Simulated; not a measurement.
# Collinear magnetic orders of EuSnP, part 2 of 2

A self-consistent run ends on one state, which hangs on the start. Several orders of EuSnP are therefore started and their energies compared.

Plane-wave spin-polarised DFT; first run at PBEsol with U = 6 eV on Eu f; each input names its own settings.

So far, largest site moment (μB): step 2 (run 1 (ferro ++)) 6.84; step 3 (run 2 (antiferro +−)) 6.84.

## Step 4: Run 3 (antiferro q=(1/2,1/2,0) +−+−) (continued)

Level of this step: PBEsol with U = 6 eV on Eu f; plane-wave spin-polarised DFT, collinear, default PAW files, self-consistent single point.

Site moment by atom:

| atom | site moment (μB) |
| --- | --- |
| Eu1 | 6.84 |
| Eu2 | -6.84 |
| Eu3 | 6.84 |
| Eu4 | -6.84 |
| Sn5 | 0.00 |
| Sn6 | 0.00 |
| Sn7 | 0.00 |
| Sn8 | 0.00 |
| P9 | -0.02 |
| P10 | 0.02 |
| P11 | -0.02 |
| P12 | 0.02 |

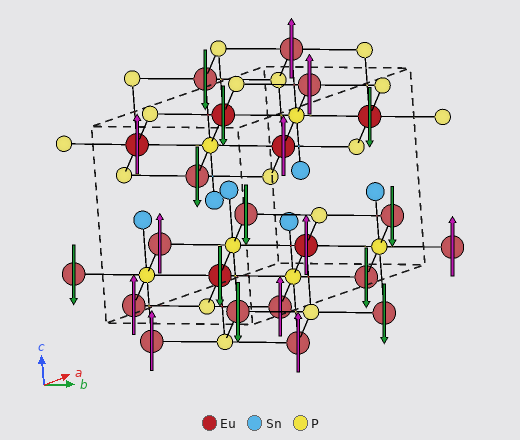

Site moment as arrows, the longest 6.84 μB. Up and down stand for the sign. Arrows give size and sign along the axis of quantisation, drawn up and down the page. The two directions have two colours. Some periodic images of atoms are drawn too.

The run ends antiferromagnetic, with moments up to 6.84 μB, 1.85 meV an atom above the first run in free energy.

## Step 5: Order 4, typed as antiferro q=(0,1/2,0) +−+−

A self-consistent run from these starting moments shows which magnetic state they lead to.

The cell is doubled to 12 atoms to hold this order.

This run holds the same structure in another cell (a 8.557 → 4.278 Å, b 6.050 → 8.557 Å, γ 45.0 → 90.0°).

The input, input.yaml:

```yaml
crystal:
  lattice:
    - [4.2783, 0.0, 0.0]
    - [0.0, 8.5566, 0.0]
    - [0.0, 0.0, 8.762]
  atoms:
    - { symbol: Eu, position: [0.5, 0.0, 0.83066], spin: 7.0 }
    - { symbol: Eu, position: [0.5, 0.5, 0.83066], spin: -7.0 }
    - { symbol: Eu, position: [0.0, 0.25, 0.16934], spin: 7.0 }
    - { symbol: Eu, position: [0.0, 0.75, 0.16934], spin: -7.0 }
    - { symbol: Sn, position: [0.5, 0.0, 0.44808] }
    - { symbol: Sn, position: [0.5, 0.5, 0.44808] }
    - { symbol: Sn, position: [0.0, 0.25, 0.55192] }
    - { symbol: Sn, position: [0.0, 0.75, 0.55192] }
    - { symbol: P, position: [0.5, 0.0, 0.1681] }
    - { symbol: P, position: [0.5, 0.5, 0.1681] }
    - { symbol: P, position: [0.0, 0.25, 0.8319] }
    - { symbol: P, position: [0.0, 0.75, 0.8319] }
magnetization:
  spin_polarized: true
kpoints:
  mp_grid: { grid: [10, 5, 6] }
hamiltonian:
  xc: pbesol
  hubbard:
    sites: [{ species: Eu, l: f, u_eff: 6.0 }]
    projectors: ortho-atomic
scf:
  occupations: { method: fermi_dirac, width: 0.1 }
checkpoint:
  write: ground.run
  compress: false
  write_wavefunctions: false
  write_every: 100000
```

Launch:

```sh
> dft run input.yaml --threads 8 --pin off --max-ram 15360MiB --backend cpu --events-out ev --progress --plain --runs-dir out
```

Numbers of over 12 decimals in the logs are rounded to 6 here.

The log of the run:

```text
[...]
Crystal: 12 atoms, lattice volume = 320.757 Å³
Basis set: ecut = 420 eV, 6271 PW (Γ)
Bands: 104, of which v1, the nominal top of the filled ones, is band 72 counted from 1 (71 counted from 0)
Symmetry: 4 space group operations
[...]
k-points: 96 of 300
[...]
Free energy (F): -61425.392610 eV
[...]
Internal energy: -61425.277416 eV  (E = F + TS)
E sigma→0 (E₀):  -61425.335013 eV
Entropy (-TS):   -0.115195 eV (-9.600 meV/atom)
Fermi energy:    9.688634 eV
[...]
Occupation matrices written to <dir>
[key lines of the parts left out:]
SCF converged after 20 iterations (11 of them in the search for the orbital order of the open f shells)
Magnetization: 0.0000 μB (72.0000 up, 72.0000 down)
```

The job ended after 4.9 min (8 threads of Intel Xeon at 2.70GHz, shared host; peak memory 5.4 GiB; 32 min of CPU time).

The run ends antiferromagnetic, with moments up to 6.85 μB, 0.212 meV an atom above the first run in free energy.

## Step 6: Ranking

Lowest of the starts tried; no proof of the ground state. Ranking, by row:

| typed order | final state | order kept | energy over the lowest (meV an atom) | energy (meV a magnetic atom) | largest moment (μB) | net moment (μB a cell) | atoms |
| --- | --- | --- | --- | --- | --- | --- | --- |
| ferro ++ | ferromagnetic | yes | 0 | 0 | 6.838 | 13.89 | 6 |
| antiferro q=(0,1/2,0) +-+- | antiferromagnetic | yes | 0.212 | 0.636 | 6.846 | 0 | 12 |
| antiferro +- | antiferromagnetic | yes | 1.402 | 4.207 | 6.837 | 0 | 6 |
| antiferro q=(1/2,1/2,0) +-+- | antiferromagnetic | yes | 1.85 | 5.55 | 6.838 | 0 | 12 |

## Step 7: Against a Heisenberg model

Couplings from a run on the lowest state (constrained moments), the nearest shells, then any above a tenth of the largest J:

| pair | distance (Å) | mean J (meV) | range within the shell (meV) |
| --- | --- | --- | --- |
| Eu–Eu | 4.24 | 0.658 | 0 |
| Eu–Eu | 4.28 | 0.516 | 0 |
| Eu–Eu | 6.05 | -0.443 | 0 |
| Eu–Eu | 6.54 | 0.0633 | 0 |
| Eu–Eu | 7.39 | -0.0176 | 0 |
| Eu–Eu | 8.56 | 2.6e-4 | 0 |
| Eu–Eu | 8.76 | -0.106 | 0 |
| Eu–Eu | 8.91 | -0.0300 | 0 |

With E = −Σ J e·e over ordered pairs, summed pair by pair out to 10.77 Å, the orders cost (meV a magnetic atom):

| typed order | self-consistent | from the couplings |
| --- | --- | --- |
| ferro ++ | 0.0 | 0.0 |
| antiferro q=(0,1/2,0) +-+- | 0.6 | 1.1 |
| antiferro +- | 4.2 | 4.7 |
| antiferro q=(1/2,1/2,0) +-+- | 5.5 | 6.2 |

## Step 8: Summary of results

```
lowest state found                : ferromagnetic (typed ferro ++)
largest site moment in that state : 6.84 μB
net moment a cell in that state   : 13.9 μB
next state                        : antiferromagnetic, 0.636 meV a magnetic atom higher
```

Of the runs that finished, the ferromagnetic state from the start «ferro ++» lies lowest, with moments up to 6.84 μB, 0.64 meV a magnetic atom below the next, an antiferromagnetic state. The two lowest states lie so close that the mesh, the functional or spin–orbit coupling could swap them. The moments on Eu change by no more than 1 % between the orders, so they keep their size. A coupling run on the lowest state with moments reads a negative rotation (-1.7 meV a cell at q = (0.00, 0.25, 0.00) of its cell, a point of a coarse mesh), so another order, collinear or not, may lie lower; for orders in the ranking the self-consistent energies outweigh this reading. The couplings rank the orders as the self-consistent runs do; the largest miss is 0.665 meV, on an order at 5.55 meV. These are free energies at a smearing of 0.1 eV; extrapolated to zero width the step to the next state is 0.377 meV a magnetic atom.

To bear in mind: Only free energies at a smearing of 0.1 eV are compared; with states at the Fermi level the differences shift at zero width. Only 4 distinct end states were reached, which is no proof of the ground state: further patterns and wavevectors are not in the ranking. The cell is a database entry; whether it is the phase that this substance takes at low temperature was not checked, so the results belong to this structure alone. The 4f shell is half filled, so it carries no orbital moment to first order.

[Logs and program files are shortened in this print: banners, set-up blocks, solver, clock and traceback lines can be left out without a mark of their own.]

[Logs are printed without paths, hosts, clocks, repeated set-up lines and the standing remarks that a program may print on its own settings, such as how far it seeks lower states.]

[Hosts, paths, dates, database ids (printed as entryN), source tags and the programs' standing remarks are cut or masked in the printed files.]

[Where a cell is said to come from a database of computed structures, the database is the Materials Project.]
